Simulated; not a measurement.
# BGe₂H (singlet): trial inputs and their diagnosis at a displaced geometry (v2)

2 inputs are run for BGe₂H (singlet) as typed; the log has to tell whether the result can be used and what must change.

The runs use an electronic-structure code, Gaussian basis; the settings change from run to run.

24 further runs of the same task are left out: 13 that didn't finish, 11 set aside as unsound or not needed. Runs told in other sessions of the task aren't counted.

## 1. What is computed

The geometry is a PBE0/def2-TZVP stationary point (not a proven minimum) with its atoms shifted at random (size 0.100 Å). No spin-orbit coupling is included. The filled d shell of Ge may be among the frozen orbitals whatever the setting's name suggests.

4 atoms, charge 0, spin multiplicity 1.

Atoms are counted from 1 here; the program's logs count them from 0.

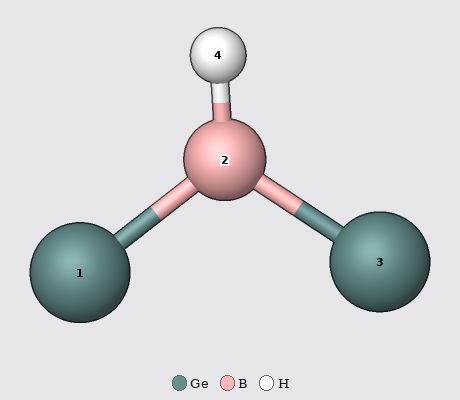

The geometry (germanium teal, boron pink, hydrogen white); atoms are numbered from 1 in the order of the file.

## 2. Attempt 1

File in.yaml:

```yaml
crystal:
  periodic: [false, false, false]
  atoms:
    - {symbol: Ge, position_ang: [0.052186, -0.080040, 1.578304]}
    - {symbol: B, position_ang: [-0.112688, 1.036724, 0.009079]}
    - {symbol: Ge, position_ang: [-0.036068, -0.104090, -1.579920]}
    - {symbol: H, position_ang: [0.047041, 2.150113, 0.019113]}
basis:
  gaussian: {orbitals: def2-SVP}
correlation: {active_space: {ras: {orbitals: [6, 0, 48], electrons: 13, max_holes: 2, max_particles: 2}, fixed_orbitals: true}}
```

Launch:

```
> dft run in.yaml --threads 1 --pin off --events-out ev --progress --plain --max-ram 2393MiB
```

Output:

```text
Functional definition: HF
  name "HF"
  cite "Fock, Z. Phys. 61, 126 (1930) doi:10.1007/BF01340294"
  parent pbe
  exchange = exact_x
  correlation = 0
823 factors; integrals over basis functions are off by at most 6.4e-4 eV
mean field evaluation 1: about -113614.7860 eV, gradient 2.3e1 eV
mean field evaluation 2: about -113614.8033 eV, gradient 2.3e1 eV
mean field evaluation 4: about -113616.9498 eV, gradient 2.7e0 eV
mean field evaluation 8: about -113617.0354 eV, gradient 1.4e-1 eV
mean field -113617.03597421 eV, -4175.3490596593 hartree, gradient 5.4e-6 eV, S^2 0.000000; 0 other end points of the search recorded, 0 dependent functions left out
reference -113617.03597421 eV, -4175.3490596593 hartree; 35, 35 occupied and 48, 48 virtual orbitals, 823 factors
Error: 13 electrons in 54 orbitals form no window around the highest filled level of the reference
```

It took 1.4 s on 1 thread of Arm Neoverse V1, shared host.

Diagnosis: The run stopped with an error. The electron count of the restricted space is wrong. Cure: count the correlated electrons again.

## 3. Attempt 2

File in.yaml:

```yaml
crystal:
  periodic: [false, false, false]
  atoms:
    - {symbol: Ge, position_ang: [0.027617, -0.042357, 0.835238]}
    - {symbol: B, position_ang: [-0.059634, 0.548634, 0.004805]}
    - {symbol: Ge, position_ang: [-0.019087, -0.055084, -0.836094]}
    - {symbol: H, position_ang: [0.024894, 1.137840, 0.010115]}
basis:
  gaussian: {orbitals: 6-31G}
magnetization: {spin_polarized: true, initial_magnetization: 0}
hamiltonian: {xc: hf}
output: {orbitals: {seedname: orbitals}}
```

Same command.

Output, shortened:

```text
Functional definition: HF
  name "HF"
  cite "Fock, Z. Phys. 61, 126 (1930) doi:10.1007/BF01340294"
  parent pbe
[...]
661 factors; integrals over basis functions are off by at most 1.5e-4 eV
[...]
mean field -113524.88058050 eV, -4171.9624114057 hartree, gradient 2.2e-5 eV, S^2 0.722486; 5 other end points of the search recorded, 0 dependent functions left out
reference -113524.88058050 eV, -4171.9624114057 hartree; 35, 35 occupied and 34, 34 virtual orbitals, 661 factors
Total energy: -113524.88058050 eV, -4171.9624114057 hartree
```

Run time: 9 s. Hardware: 1 thread of Arm Neoverse V1, shared host.

**Diagnosis.** The run converged, which proves nothing about the input. The coordinates are scaled by the bohr-ångström factor. The shortest distance is 0.60 Å, against 1.12 Å in the geometry of step 1. Its energy belongs to another geometry. Fix: restore the coordinates in ångström.

## 4. Summary

```csv
attempt,level,ended,cause,time
1,CISD/def2-SVP,stopped by an error,the electron count of the restricted space is wrong,1.4 s
2,HF/6-31G,converged,the coordinates are scaled by the bohr-ångström factor,9 s
```

1 stopped by an error, 1 converged. The input that converges on a wrong geometry or spin is the dangerous one: no error points at it, so geometry and ⟨S²⟩ have to be checked.
